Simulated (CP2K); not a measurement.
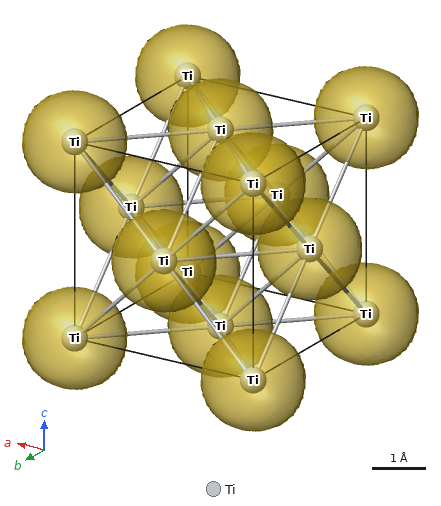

*Ti. Isosurface of the valence electron density at 0.4 e/Å³ (yellow), seen at an oblique angle. Sticks mark near contacts.*

Space group Fm-3m; computed pressure about 4 GPa in this cell.

Theory: CP2K 2026.2, Kohn-Sham DFT of a periodic cell, PBE, GTH-PBE with UZH-TZVP basis.

In a pseudopotential calculation such maps are meaningful between the atoms, not at the nuclei.

### Which contacts does the surface bridge?

At this value the density breaks into separate islands; it holds about 75 % of the electrons treated as valence. It bridges none of the near contacts. It is pinched off along the shortest Ti–Ti (2.87 Å) contacts. On the grid the lowest density along these lines, outside the cores, is 0.2 e/Å³ (Ti–Ti, 2.87 Å).

The PBE single point behind this needed 1.7 min (wall time) on one thread of Arm Neoverse V1. Launch command: `OMP_NUM_THREADS=1 cp2k.psmp -i ti_scf.inp -o ti_scf.out`. The host was shared, so the time is rough.
